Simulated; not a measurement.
# Geometry relaxation, with input and output: Li12H4CF12 (part 1 of 3)

Li12H4CF12 (slab, 29 atoms in the cell), computed with DFT PBE+D3(BJ), scalar-relativistic, plane waves, PAW, no spin polarisation.

The structure derives from an entry of the Crystallography Open Database. The input holds or restrains some coordinates. Forces given for the steps count only the free coordinates. It belongs to a series of runs on one base structure; here: 1 CH4 a cell, inverted, over a top Li site.

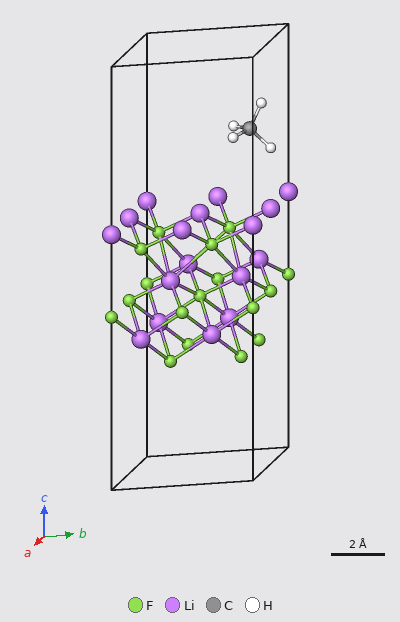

The starting structure (ball-and-stick view of the cell of the calculation, with the vacuum cut short, seen slightly off an axis). An atom can appear more than once, as a periodic image.

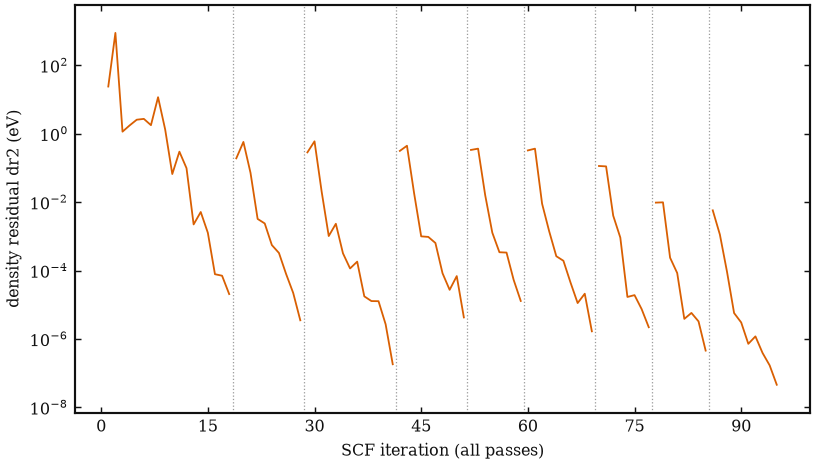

Convergence of the self-consistent field: density residual dr2 against the SCF iteration. The dotted lines part the SCF passes of the relaxation: geometry steps, rejected trials and re-solves on a re-selected basis. The 9 passes take 8 to 18 iterations each, 95 in all.

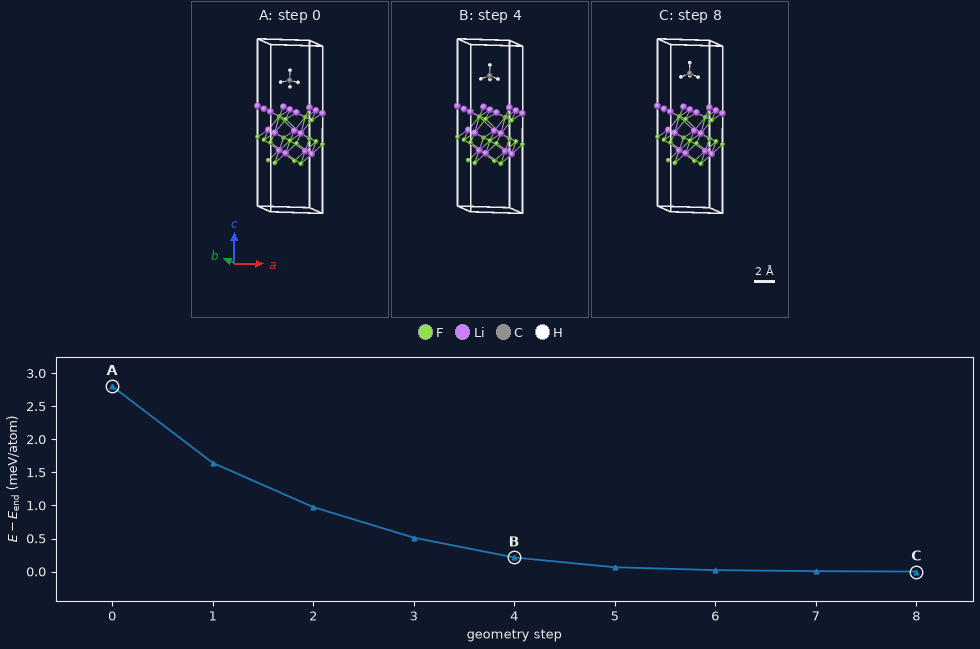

Frames of the restrained relaxation (ball-and-stick view of the cell of the calculation, with the vacuum cut short (origin shifted), seen slightly off an axis) above the curves, on which the letters mark them (the first geometry is step 0 here and step 1 in the log).

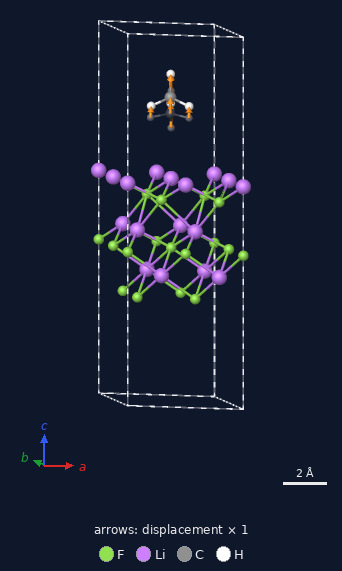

Start (faint) and end (solid) with the displacements as orange arrows, at true length (ball-and-stick view of the cell of the calculation, with the vacuum cut short (origin shifted), seen slightly off an axis). The largest move is that of H26, 1.16 Å. By element the largest moves are H 1.16 Å, C 0.77 Å, F 0.01 Å, Li 0.01 Å. The lattice vectors keep their values. Among the contacts that change: Li15–F19 2.243 → 2.256 Å, C25–H26 1.109 → 1.097 Å, Li14–F19 2.243 → 2.253 Å, Li14–F17 2.243 → 2.234 Å. The energy falls by 2.8 meV per atom in 8 geometry steps. The largest force component goes from 0.34 to 0.015 eV/Å. (Atoms are counted from 1 in the order of the input.)

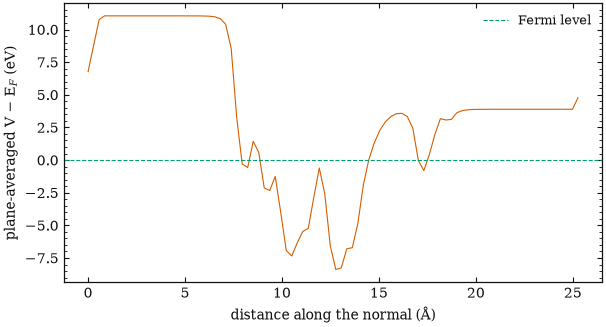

Plane average of the electrostatic potential energy of an electron across the cell, from the Fermi level. The vacuum level lies 3.89 eV above the Fermi level on the upper side and 11.05 eV on the lower.

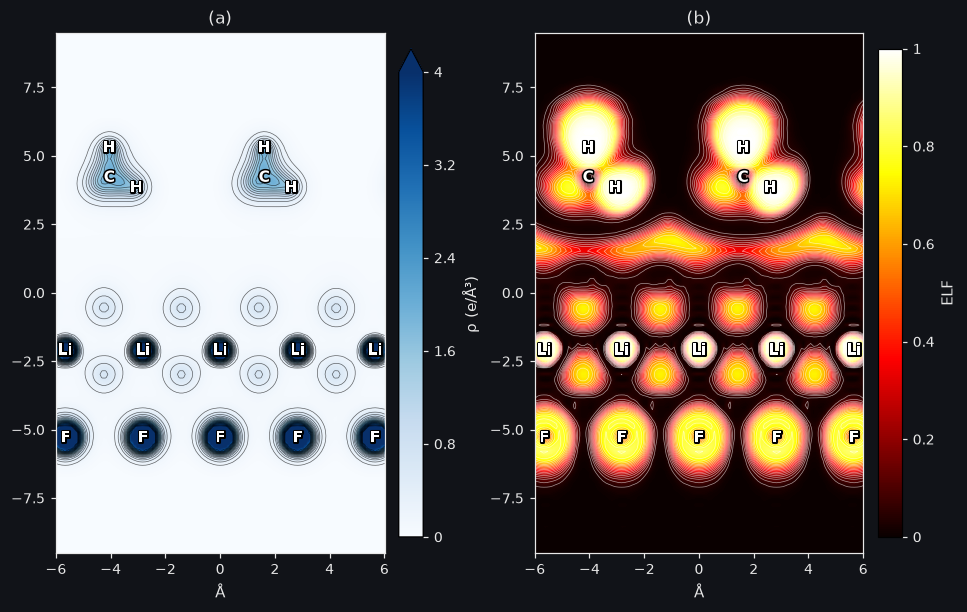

(a) valence pseudo-density; (b) ELF on the (010) plane of the calculation cell, a cut from vacuum to vacuum. Atoms in the plane: F, Li, C and H. The density dies away to nearly zero in the vacuum. The strong features right at Li lie inside the PAW spheres (semicore, d or f shells) and say nothing about bonding. Core electrons are frozen (PAW), so the fields are smoothed inside the atomic spheres.

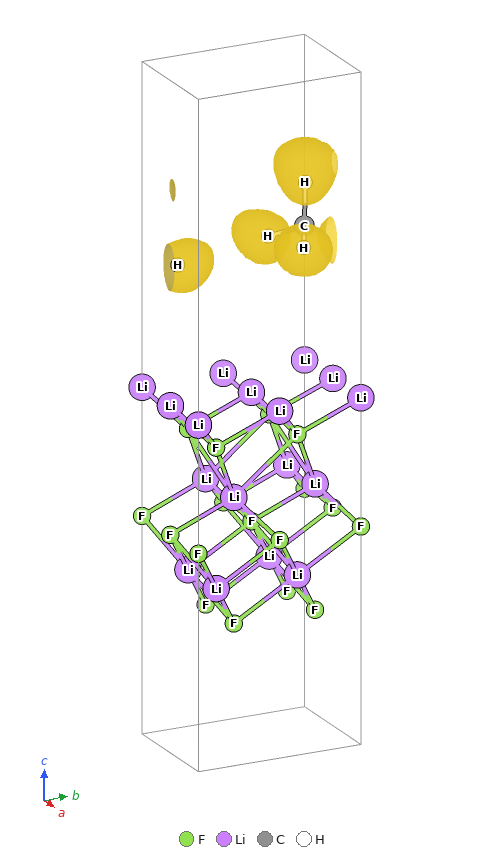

Isosurface of the electron localisation function at 0.9 (yellow), seen slightly off an axis. Core shells and regions of very low density are left out. Sticks mark near contacts. The ELF exceeds this value in four regions around hydrogen nuclei, counted in one cell of 29 atoms. Li–F (1.84 Å): the ELF is about 0.45 at the midpoint; no shared pair; the contact is polar.

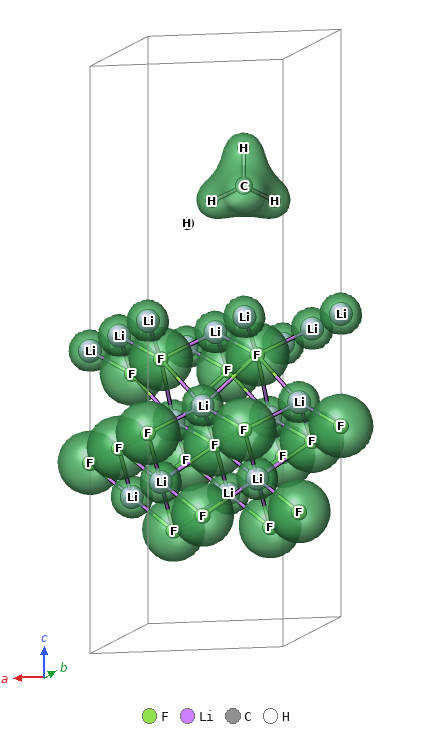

Isosurface of the valence charge density (pseudo) at 0.4 e/Å³ (green), seen at an oblique angle. Sticks mark near contacts. At this value the density breaks into separate islands; it holds about 85 % of the electrons treated as valence (semicore included). It is pinched off along the Li–F (1.84 Å) and Li–F (2.00 Å) contacts. On the grid the lowest density along these lines, outside the cores, is 1.9 e/Å³ (C–H, 1.10 Å), 0.32 e/Å³ (Li–F, 1.84 Å) and 0.21 e/Å³ (Li–F, 2.00 Å).

The input and output of the run follow.

**The input**
```yaml
crystal:
  lattice:
    - [5.6574267962, 0.0, 0.0]
    - [-2.8287133981, 4.8994753256, 0.0]
    - [0.0, 0.0, 25.549187045]
  atoms:
    - { symbol: F, position: [0.1666666667, 0.3333333333, 0.3131215089] }
    - { symbol: F, position: [0.1666666667, 0.8333333333, 0.3131215089] }
    - { symbol: F, position: [0.6666666667, 0.3333333333, 0.3131215089] }
    - { symbol: F, position: [0.6666666667, 0.8333333333, 0.3131215089] }
    - { symbol: Li, position: [0.3333333333, 0.1666666667, 0.3583212802] }
    - { symbol: Li, position: [0.3333333333, 0.6666666667, 0.3583212802] }
    - { symbol: Li, position: [0.8333333333, 0.1666666667, 0.3583212802] }
    - { symbol: Li, position: [0.8333333333, 0.6666666667, 0.3583212802] }
    - { symbol: F, position: [0.5, 0.5, 0.4035210514] }
    - { symbol: F, position: [0.5, 0.0, 0.4035210514] }
    - { symbol: F, position: [0.0, 0.5, 0.4035210514] }
    - { symbol: F, position: [0.0, 0.0, 0.4035210514] }
    - { symbol: Li, position: [0.6666666667, 0.3333333333, 0.4378053254] }
    - { symbol: Li, position: [0.6666666667, 0.8333333333, 0.4378053254] }
    - { symbol: Li, position: [0.1666666667, 0.3333333333, 0.4378053254] }
    - { symbol: Li, position: [0.1666666667, 0.8333333333, 0.4378053254] }
    - { symbol: F, position: [0.8333333333, 0.6666666667, 0.4979558282] }
    - { symbol: F, position: [0.8333333333, 0.1666666667, 0.4979558282] }
    - { symbol: F, position: [0.3333333333, 0.6666666667, 0.4979558282] }
    - { symbol: F, position: [0.3333333333, 0.1666666667, 0.4979558282] }
    - { symbol: Li, position: [0.0, 0.5, 0.5312562243] }
    - { symbol: Li, position: [0.0, 0.0, 0.5312562243] }
    - { symbol: Li, position: [0.5, 0.5, 0.5312562243] }
    - { symbol: Li, position: [0.5, 0.0, 0.5312562243] }
    - { symbol: C, position: [0.4544602619, -0.1601023685, 0.6549353063] }
    - { symbol: H, position: [0.5, 0.0, 0.625192677] }
    - { symbol: H, position: [0.5944814458, -0.2422311572, 0.6495026481] }
    - { symbol: H, position: [0.4830764784, -0.0707158994, 0.6946704258] }
    - { symbol: H, position: [0.2402887555, -0.3274203789, 0.6503676463] }
basis:
  ecutwfc: 420
kpoints:
  mp_grid: { grid: [3, 3, 1] }
hamiltonian:
  xc: pbe
  dispersion: d3bj
scf:
  occupations: { method: gaussian, width: 0.05 }
output:
  forces: true
  eigenvalues: true
  write_density: true
  write_potential: true
  elf: true
  volumetric_format: npy
relax:
  adjacent_minimum: "off"
  f_tol: 0.04
  max_steps: 100
  constraints: [{ sites: [0, 1, 2, 3, 4, 5, 6, 7, 8, 9, 10, 11] }]
efield:
  axis: 3
  dipole_correction: true
  ramp_width: 0.04
```

Launch command:
```bash
dft run input.yaml --threads 2 --pin off --max-ram 5120MiB --backend cpu --events-out ev --progress --plain --runs-dir out
```

**What the program printed**
```
Engine: dft, aarch64-unknown-linux-gnu
Pseudopotentials: kind: paw
Pseudopotential: F, paw, valence charge 7, recommended cutoff 420 eV (normal), F.paw
Pseudopotential: Li, paw, valence charge 3, recommended cutoff 420 eV (normal), Li.paw
Pseudopotential: C, paw, valence charge 4, recommended cutoff 420 eV (normal), C.paw
Pseudopotential: H, paw, valence charge 1, recommended cutoff 420 eV (normal), H.paw
Functional definition: PBE
  parameter kappa = 0.804
  parameter beta = 0.06672455060314922
  exchange = pbe_x(kappa = kappa, mu = beta*pi^2/3)
  correlation = pbe_c(beta = beta)
Crystal: 29 atoms, lattice volume = 708.183 Å³
Basis set: ecut = 420 eV, 13885 PW (Γ), exchange–correlation on 80×80×360 points (8 copies of the dense FFT grid, shifted against one another)
Bands: 93, of which v1, the nominal top of the filled ones, is band 64 counted from 1 (63 counted from 0)
Symmetry: 1 space group operations
Space group: P1 (ITA 1), of the structure as read, at distance tolerance 8.9e-5 Å
k-points: 5 of 9 (time reversal used)
Non-local potential: F, projectors of the file, l = 0: 2, l = 1: 2, l = 2: 1
Non-local potential: Li, projectors of the file, l = 0: 3, l = 1: 2, l = 2: 1
Non-local potential: C, projectors of the file, l = 0: 2, l = 1: 2, l = 2: 1
Non-local potential: H, projectors of the file, l = 0: 2, l = 1: 1
PAW form: soft (Blöchl's): semilocal exchange-correlation on the pseudo side does not see the compensation charge
PAW one-centre angular grid: F, 110 points (default); XC on 64 Gauss nodes
PAW one-centre angular grid: Li, 110 points (default); XC on 64 Gauss nodes
PAW one-centre angular grid: C, 110 points (default); XC on 64 Gauss nodes
PAW one-centre angular grid: H, 110 points (default); XC on 64 Gauss nodes
Initial density: superposition of atomic densities (neutral atoms: chi_scale 0, normalization atom), corrected by the library's trained network
Initial wavefunctions: pseudopotential atomic-orbital guess
Functional: x = pbe(κ = 0.804, μ = 0.2195149727645171), c = pbe(β = 0.06672455060314922)
SCF iter   1: F=—  HF=-12499.913648 eV  |F-HF|=—  |Δ(HF+E_count)|=         —  Δρ=2.07e-2  dr2=2.40e1  ethr=1.77e-3  p=1.476 e·Å  D=3.77e-1 V/Å  ΔV_dip=-9.64 eV  dr2_dipole=9.68e0  V_vac-E_F(+/−)=2.50/12.13 eV  ⟨swp⟩=9.4  Hψ=2635  notcnv=0  defer=98
efield: sawtooth ramp at fractional position 0.9839 (placed from the atoms, in the widest stretch of the axis that holds none; the zero of the levels goes with the place), width 0.0400; the density the first Hamiltonian is built on has a dipole p = 1.476 e·Å; the dipole correction subtracts the counter field D = 3.77e-1 V/Å, which shifts the + side's vacuum level by -9.64 eV against the − side's; the planar-averaged density in the ramp window peaks in size at 1.1e-5 e/Å³
preconditioner: auto → LDOS  [insulator: Δε(μ)=0.217 eV  Ē_g=12.246 eV  σ=0.050 eV  W_gap=0.54  n_scr=94 (ndim 8)  ℏωp=13.1 eV  f_vac=0.598  D(μ)=18.22/eV (n_scr^D=106)  ε∞_Penn≈2.1  β→1.0]
SCF iter   2: F=—  HF=-12537.964746 eV  |F-HF|=—  |Δ(HF+E_count)|=    3.81e1  Δρ=8.40e-2  dr2=8.89e2  ethr=1.77e-3  p=-1.769 e·Å  D=-4.52e-1 V/Å  ΔV_dip=11.55 eV  dr2_dipole=5.54e2  V_vac-E_F(+/−)=11.00/-0.52 eV  ⟨swp⟩=15.2  Hψ=2492  notcnv=0  defer=106  recentre
preconditioner: auto → Resta (q_TF=auto, 2.051 Å⁻¹)  ε∞=1.5  [insulator: Δε(μ)=0.282 eV  Ē_g=17.479 eV  σ=0.050 eV  W_gap=1.00  n_scr=94 (ndim 8)  ℏωp=12.5 eV  f_vac=0.589  D(μ)=0.01/eV (n_scr^D=0)  ε∞_Penn≈1.5  vacuum switching on, ρ_ref=2.2e-2 e/Å³  β→0.5]
SCF iter   3: F=—  HF=-12499.392269 eV  |F-HF|=—  |Δ(HF+E_count)|=    3.86e1  Δρ=8.46e-3  dr2=1.15e0  ethr=1.77e-3  p=1.466 e·Å  D=3.74e-1 V/Å  ΔV_dip=-9.57 eV  dr2_dipole=9.61e-2  V_vac-E_F(+/−)=2.90/12.47 eV  ⟨swp⟩=7.0  Hψ=1188  notcnv=0  defer=107
SCF iter   4: F=—  HF=-12499.327625 eV  |F-HF|=—  |Δ(HF+E_count)|=   6.46e-2  Δρ=8.27e-3  dr2=1.75e0  ethr=9.02e-4  p=1.399 e·Å  D=3.58e-1 V/Å  ΔV_dip=-9.13 eV  dr2_dipole=3.58e-1  V_vac-E_F(+/−)=3.05/12.19 eV  ⟨swp⟩=1.8  Hψ=542  notcnv=0  defer=113
SCF iter   5: F=—  HF=-12499.406448 eV  |F-HF|=—  |Δ(HF+E_count)|=   7.88e-2  Δρ=1.26e-2  dr2=2.57e0  ethr=9.02e-4  p=1.236 e·Å  D=3.16e-1 V/Å  ΔV_dip=-8.07 eV  dr2_dipole=6.27e-1  V_vac-E_F(+/−)=3.04/11.10 eV  ⟨swp⟩=3.8  Hψ=616  notcnv=0  defer=117
SCF iter   6: F=—  HF=-12499.432297 eV  |F-HF|=—  |Δ(HF+E_count)|=   2.58e-2  Δρ=1.40e-2  dr2=2.72e0  ethr=9.02e-4  p=1.218 e·Å  D=3.11e-1 V/Å  ΔV_dip=-7.95 eV  dr2_dipole=6.17e-1  V_vac-E_F(+/−)=3.05/11.00 eV  ⟨swp⟩=2.0  Hψ=395  notcnv=0  defer=117
SCF iter   7: F=—  HF=-12499.315149 eV  |F-HF|=—  |Δ(HF+E_count)|=   1.17e-1  Δρ=8.02e-3  dr2=1.78e0  ethr=9.02e-4  p=1.207 e·Å  D=3.08e-1 V/Å  ΔV_dip=-7.88 eV  dr2_dipole=6.01e-1  V_vac-E_F(+/−)=3.20/11.08 eV  ⟨swp⟩=1.0  Hψ=498  notcnv=0  defer=117
SCF iter   8: F=—  HF=-12499.348490 eV  |F-HF|=—  |Δ(HF+E_count)|=   3.33e-2  Δρ=1.51e-2  dr2=1.17e1  ethr=9.02e-4  p=1.193 e·Å  D=3.05e-1 V/Å  ΔV_dip=-7.79 eV  dr2_dipole=4.49e0  V_vac-E_F(+/−)=3.33/11.12 eV  ⟨swp⟩=1.2  Hψ=387  notcnv=0  defer=117  recentre
SCF iter   9: F=—  HF=-12499.273437 eV  |F-HF|=—  |Δ(HF+E_count)|=   7.51e-2  Δρ=5.16e-3  dr2=1.33e0  ethr=9.02e-4  p=1.194 e·Å  D=3.05e-1 V/Å  ΔV_dip=-7.80 eV  dr2_dipole=5.22e-1  V_vac-E_F(+/−)=3.28/11.08 eV  ⟨swp⟩=1.0  Hψ=498  notcnv=0  defer=117
SCF iter  10: F=—  HF=-12499.259691 eV  |F-HF|=—  |Δ(HF+E_count)|=   1.37e-2  Δρ=1.84e-3  dr2=6.63e-2  ethr=9.02e-4  p=1.184 e·Å  D=3.03e-1 V/Å  ΔV_dip=-7.73 eV  dr2_dipole=1.98e-2  V_vac-E_F(+/−)=3.33/11.05 eV  ⟨swp⟩=1.2  Hψ=386  notcnv=0  defer=117
SCF iter  11: F=—  HF=-12499.260534 eV  |F-HF|=—  |Δ(HF+E_count)|=   8.44e-4  Δρ=2.69e-3  dr2=2.99e-1  ethr=5.18e-5  p=1.186 e·Å  D=3.03e-1 V/Å  ΔV_dip=-7.74 eV  dr2_dipole=1.14e-1  V_vac-E_F(+/−)=3.32/11.06 eV  ⟨swp⟩=1.2  Hψ=366  notcnv=0  defer=117
SCF iter  12: F=—  HF=-12499.258863 eV  |F-HF|=—  |Δ(HF+E_count)|=   1.67e-3  Δρ=1.41e-3  dr2=9.84e-2  ethr=5.18e-5  p=1.180 e·Å  D=3.01e-1 V/Å  ΔV_dip=-7.70 eV  dr2_dipole=3.82e-2  V_vac-E_F(+/−)=3.34/11.04 eV  ⟨swp⟩=2.0  Hψ=356  notcnv=0  defer=117
SCF iter  13: F=—  HF=-12499.258346 eV  |F-HF|=—  |Δ(HF+E_count)|=   5.17e-4  Δρ=3.11e-4  dr2=2.23e-3  ethr=5.18e-5  p=1.182 e·Å  D=3.02e-1 V/Å  ΔV_dip=-7.71 eV  dr2_dipole=6.58e-4  V_vac-E_F(+/−)=3.33/11.05 eV  ⟨swp⟩=1.6  Hψ=351  notcnv=0  defer=117
SCF iter  14: F=—  HF=-12499.258401 eV  |F-HF|=—  |Δ(HF+E_count)|=   5.55e-5  Δρ=3.40e-4  dr2=5.15e-3  ethr=1.74e-6  p=1.181 e·Å  D=3.02e-1 V/Å  ΔV_dip=-7.71 eV  dr2_dipole=1.97e-3  V_vac-E_F(+/−)=3.33/11.05 eV  ⟨swp⟩=1.4  Hψ=414  notcnv=0  defer=117
SCF iter  15: F=—  HF=-12499.258378 eV  |F-HF|=—  |Δ(HF+E_count)|=   2.32e-5  Δρ=1.59e-4  dr2=1.27e-3  ethr=1.74e-6  p=1.181 e·Å  D=3.02e-1 V/Å  ΔV_dip=-7.71 eV  dr2_dipole=4.94e-4  V_vac-E_F(+/−)=3.34/11.05 eV  ⟨swp⟩=1.0  Hψ=348  notcnv=0  defer=117
SCF iter  16: F=—  HF=-12499.258372 eV  |F-HF|=—  |Δ(HF+E_count)|=   6.16e-6  Δρ=4.51e-5  dr2=7.81e-5  ethr=9.93e-7  p=1.181 e·Å  D=3.02e-1 V/Å  ΔV_dip=-7.71 eV  dr2_dipole=2.88e-5  V_vac-E_F(+/−)=3.34/11.05 eV  ⟨swp⟩=1.0  Hψ=348  notcnv=0  defer=117
SCF iter  17: F=—  HF=-12499.258372 eV  |F-HF|=—  |Δ(HF+E_count)|=   7.24e-8  Δρ=3.81e-5  dr2=7.06e-5  ethr=3.12e-8  p=1.181 e·Å  D=3.02e-1 V/Å  ΔV_dip=-7.71 eV  dr2_dipole=2.73e-5  V_vac-E_F(+/−)=3.34/11.05 eV  ⟨swp⟩=34.6  Hψ=5927  notcnv=0
SCF iter  18: F=-12499.258346 eV  HF=-12499.258372 eV  |F-HF|=2.64e-5  |Δ(HF+E_count)|=   4.48e-7  Δρ=2.73e-5  dr2=2.05e-5  ethr=3.12e-8  p=1.181 e·Å  D=3.02e-1 V/Å  ΔV_dip=-7.71 eV  dr2_dipole=6.91e-6  V_vac-E_F(+/−)=3.34/11.05 eV  ⟨swp⟩=14.0  Hψ=3479  notcnv=0
SCF 1 converged in 18 iterations: F = -12499.258346 eV  dr2 = 2.05e-5
  greatest PAW one-centre occupation: 1.000 electrons in one spin orbital (limit 2), on the Li atom at site 21 (counted from 0), in its partial waves of l = 0
relax step   1: F+E_penalty+E_count = -12499.25834585 eV  Δ(F+E_penalty+E_count) = +0.000e0 eV  max|allowed force component| = 3.396e-1 eV/Å  Δτ_max = 0.0000 Å  (18 SCF iters, dr2 threshold 4.00e-5 eV, accepted)
Initial density: handed on by an earlier stage of this run
Initial wavefunctions: those handed on with the density
iter 1 solved again at ethr=1.45e-4 eV; its pass at ethr=3.10e-3 eV (dr2=1.86e-1 eV) is discarded
```

The PBE+D3(BJ) relaxation behind this (29 atoms in its input) needed 5.2 min (wall time) on 2 threads of Arm Neoverse V1, with a peak memory of 1.1 GiB. The host was shared, so the time is rough. The program was a development build.
